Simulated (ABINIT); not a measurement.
# Beyond one shot: K2Se (Fm-3m), part 3 of 3

Aim: iterate the self-energy on K2Se (Fm-3m) and follow the gap from cycle to cycle.

ABINIT 10.8.3; LDA and many-body steps on it, plane waves. Known limits of the many-body steps: not at the basis limit; no spin-orbit coupling; coarse k mesh.

So far. Step 10 (evGW, cycle 1): Against G0W0 in ABINIT (2×2×2 mesh, 95 bands, screening to 106.1 eV, Godby-Needs plasmon pole), the gap moves by +0.499 eV. Step 13 (evGW, cycle 2): Against the cycle before, the gap moves by +0.045 eV.

## 15. Screening, 2×2×2 mesh, 95 bands, screening to 106.1 eV

This step: RPA screening on LDA from quasiparticle energies, plane waves, norm-conserving pseudopotentials.

File run.abi:

```
acell 3*1.0 Angstrom
rprim 
  0.000000000000 3.838000000000 3.838000000000
  3.838000000000 0.000000000000 3.838000000000
  3.838000000000 3.838000000000 0.000000000000
ntypat 2
znucl 19 34
natom 3
typat 1 1 2
xred 
  0.250000000000 0.250000000000 0.250000000000
  0.750000000000 0.750000000000 0.750000000000
  0.000000000000 0.000000000000 0.000000000000
pp_dirpath "pseudos"
pseudos "K.upf, Se.upf"
ecut 48
ngkpt 2 2 2
nshiftk 1
shiftk 0 0 0
kptopt 1
chksymbreak 0
istwfk *1
occopt 1
irdwfk 1
optdriver 3
nband 95
ecuteps 3.9
inclvkb 2
awtr 1
symchi 1
irdqps 1
gwcalctyp 10
nqptdm 2
qptdm 
  0.5000000000 0.0000000000 0.0000000000
  0.5000000000 0.5000000000 0.0000000000
indata_prefix "in"
outdata_prefix "out"
tmpdata_prefix "tmp"
```

File mrgscr.stdin:

```
2
merged
q0_SCR
out_SCR
1
```

Command:

```console
OMP_NUM_THREADS=1 mpirun -n 4 abinit run.abi > log; mrgscr < mrgscr.stdin
```

Numbers of over 12 decimals in the logs are rounded to 6 here.

Output:

```text
.Version 10.8.3 of ABINIT. v10.8.2 released Aug 2026.

 Symmetries : space group Fm -3 m (#225); Bravais cF (face-center cubic)
[... echo of the input left out ...]
== DATASET  1 ==================================================================
-   mpi_nproc: 4, omp_nthreads: 1 (-1 if OMP is not activated)

--- !DatasetInfo
iteration_state: {dtset: 1, }
dimensions: {natom: 3, nkpt: 3, mband: 95, nsppol: 1, nspinor: 1, nspden: 1, mpw: 12150, }
cutoff_energies: {ecut:  48.0, pawecutdg:  -1.0, }
[...]
q-point number  2        q = ( 0.500000, 0.500000, 0.000000) [r.l.u.]
--------------------------------------------------------------------------------
[... chi0 elements left out ...]
  Average fulfillment of the sum rule on Im[epsilon] for q-point    3 :     42.58  [%]

== END DATASET(S) ==============================================================
================================================================================

 -outvars: echo values of variables after computation  --------
           etotal      0.0000000000E+00
            nband          95
             nkpt           3
          spgroup         225
 [... the other variables as echoed above ...]

 Calculation completed.
```

The job ended after 8.9 s (4 MPI ranks of Arm Neoverse V1, shared host; peak memory 1.2 GiB).

This step gave:

| Item | Value |
| --- | --- |
| plasma frequency | 22.63 eV |
| plane waves in the screening matrix | 283 |

This screening reads the quasiparticle levels of the cycle before.

## 16. evGW, cycle 3

This step: evGW on LDA, plane waves, norm-conserving pseudopotentials.

run.abi: that of step 15 with these lines changed.

```diff
@@ -24,14 +24,20 @@
 irdwfk 1
-optdriver 3
+optdriver 4
 nband 95
-ecuteps 3.9
-inclvkb 2
-awtr 1
-symchi 1
-irdqps 1
 gwcalctyp 10
-nqptdm 2
-qptdm 
+ecutsigx 48
+symsigma 1
+nkptgw 3
+kptgw 
+  0.0000000000 0.0000000000 0.0000000000
   0.5000000000 0.0000000000 0.0000000000
   0.5000000000 0.5000000000 0.0000000000
+bdgw 
+  19 27
+  19 27
+  19 27
+ecuteps 3.9
+irdscr 1
+ppmodel 1
+irdqps 1
 indata_prefix "in"
```

Command:

```console
OMP_NUM_THREADS=1 mpirun -n 4 abinit run.abi > log
```

Output:

```text
.Version 10.8.3 of ABINIT. v10.8.2 released Aug 2026.

 Symmetries : space group Fm -3 m (#225); Bravais cF (face-center cubic)
[... echo of the input left out ...]
== DATASET  1 ==================================================================
-   mpi_nproc: 4, omp_nthreads: 1 (-1 if OMP is not activated)

--- !DatasetInfo
iteration_state: {dtset: 1, }
dimensions: {natom: 3, nkpt: 3, mband: 95, nsppol: 1, nspinor: 1, nspden: 1, mpw: 12150, }
cutoff_energies: {ecut:  48.0, pawecutdg:  -1.0, }
[...]
Convergence of QP corrections
 >>>>> For spin  1 <<<<<
.  kptgw no:  1; Maximum DeltaE = (   0.000   0.000) for band index:  9
.  kptgw no:  2; Maximum DeltaE = (   0.000   0.000) for band index:  5
.  kptgw no:  3; Maximum DeltaE = (   0.002  -0.000) for band index:  6

== END DATASET(S) ==============================================================
================================================================================

 -outvars: echo values of variables after computation  --------
           etotal      0.0000000000E+00
            nband          95
             nkpt           3
          spgroup         225
 [... the other variables as echoed above ...]

 Calculation completed.
```

Run time: 18 s. Hardware: 4 MPI ranks; peak memory 1.7 GiB.

This step gave:

| Property | Result |
| --- | --- |
| quasiparticle gap on the points computed | 3.652 eV |
| gap of the density functional on the mesh | 1.896 eV |
| k of the valence top | 0.5, 0.5, 0 |
| k of the conduction bottom | 0, 0, 0 |
| least direct quasiparticle gap on the computed points | 3.763 eV |

Against the cycle before, the gap moves by +0.005 eV.

## 17. Side by side

Times are wall times on 4 MPI ranks of Arm Neoverse V1, shared host, good to a factor of about two. A run's time includes the screening step that it read.

```
           run   mesh  bands  screening cutoff (eV)  DFT gap (eV)  gap on the mesh (eV)  direct (eV)  ε∞ used  time
          G0W0  2×2×2     95                  106.1         1.896                 3.103        3.215     4.53  26 s
evGW0, cycle 1  2×2×2     95                  106.1         1.896                 3.358        3.464     4.53  36 s
evGW0, cycle 2  2×2×2     95                  106.1         1.896                 3.271        3.382     4.53  36 s
evGW0, cycle 3  2×2×2     95                  106.1         1.896                 3.276        3.386     4.53  36 s
 evGW, cycle 1  2×2×2     95                  106.1         1.896                 3.602        3.712     3.61  39 s
 evGW, cycle 2  2×2×2     95                  106.1         1.896                 3.647        3.758     3.47  39 s
 evGW, cycle 3  2×2×2     95                  106.1         1.896                 3.652        3.763     3.45  39 s
```

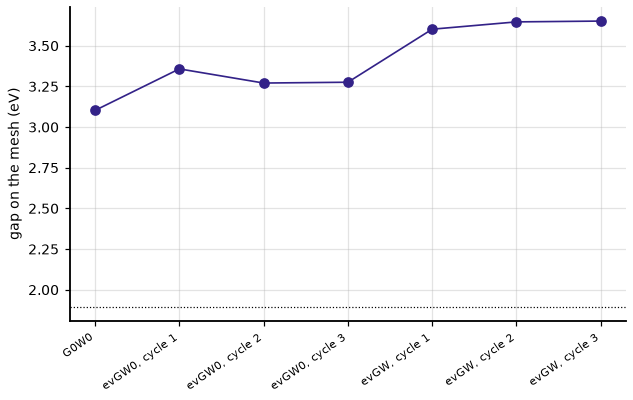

The gap through the cycles; the dotted line is the starting gap.

## 18. Summary of results

```json
{"G0W0": "3.103 eV", "evGW0, cycle 1": "3.358 eV", "evGW0, cycle 2": "3.271 eV", "evGW0, cycle 3": "3.276 eV", "evGW, cycle 1": "3.602 eV", "evGW, cycle 2": "3.647 eV", "evGW, cycle 3": "3.652 eV", "known limits": "not at the basis limit; no spin-orbit coupling; coarse k mesh"}
```

In words: Only the bands that the input lists are updated; the others, empty or deep, keep the functional's energies or take a rigid shift. The evGW loop starts from the last levels of evGW0, so its cycles and time come on top of those. evGW0 ends at 3.28 eV, +0.17 eV from G0W0, after 3 cycles that took 56 s beside the first screening; the last moved the gap by 0.005 eV. evGW ends at 3.65 eV, +0.55 eV from G0W0, after 3 cycles that took 1.9 min beside the first screening; the last moved the gap by 0.005 eV. The first cycle of evGW0 takes the full correction, without the factor Z, so it overshoots the one-shot value. Bands and cutoff are finite, so the gap is not at the basis limit. The miss can reach some tenths of an eV and take either sign; the mesh is an error of its own. In the G0W0 runs levels were corrected at 2 k points alone, so a gap called «on the mesh» is the least over those, and an edge elsewhere would be missed. The 2×2×2 mesh is coarse for this cell, which bears on the long-range parts of exchange and screening. In the updated screening the q = 0 part is built from Kohn-Sham bands under a rigid shift, the other q from the quasiparticle levels. The many-body steps are scalar-relativistic: spin-orbit coupling is not in them.

[Paths, hosts, dates, memory and timing lines, banners, echoed tables and standing remarks are left out of the program output.]

[Logs are printed without paths, hosts, clocks, repeated set-up lines and the standing remarks that a program may print on its own settings, such as how far it seeks lower states.]

[Runs of the session that timed out or met a known fault of the program may be left out.]

[Hosts, paths, dates, database ids (printed as entryN), source tags and the programs' standing remarks are cut or masked in the printed files.]

[G0W0 gaps are taken among the corrected bands and points alone; a level outside them can change the order at an edge.]

[Where the unnamed code stands beside ABINIT at settings called matched, ABINIT's density can come from a denser mesh and the files from another edition; pairs whose starting gaps differed by over 0.03 eV were left out, so agreement reads better than it is.]
